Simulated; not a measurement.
# Thermal expansion of MgO

Periclase (MgO), cubic, space group Fm3̄m (No. 225), with a = 4.161 Å. Computed with LDA phonons from the program in the quasi-harmonic approximation.

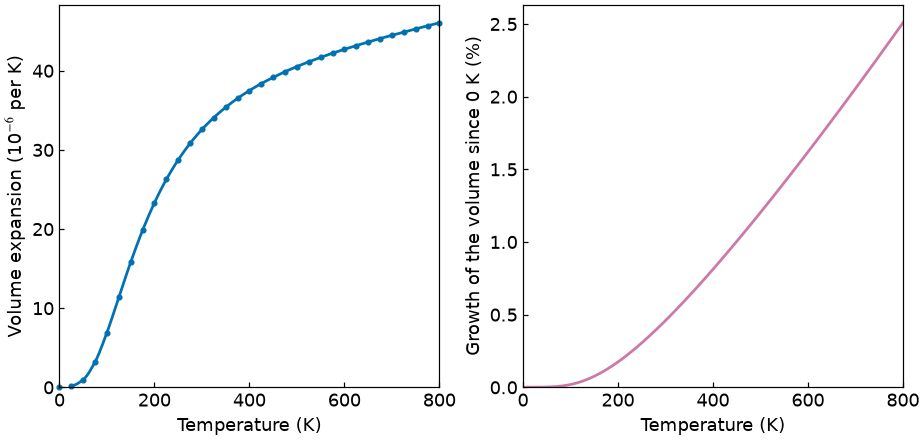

At 300 K the volume grows by 32.6 × 10⁻⁶ per kelvin, which is 10.9 × 10⁻⁶ for a length. From 0 to 800 K the volume grows by 2.51 % in all. These are quasi-harmonic values: phonons at several volumes, no other anharmonic effects.

Measured cost: 34 s on 8 threads of Arm Neoverse V2, shared host (DFPT phonons, LDA, MgO, 2 atoms, k-mesh 12×12×12, cutoff 420 eV, q-mesh 4×4×4).
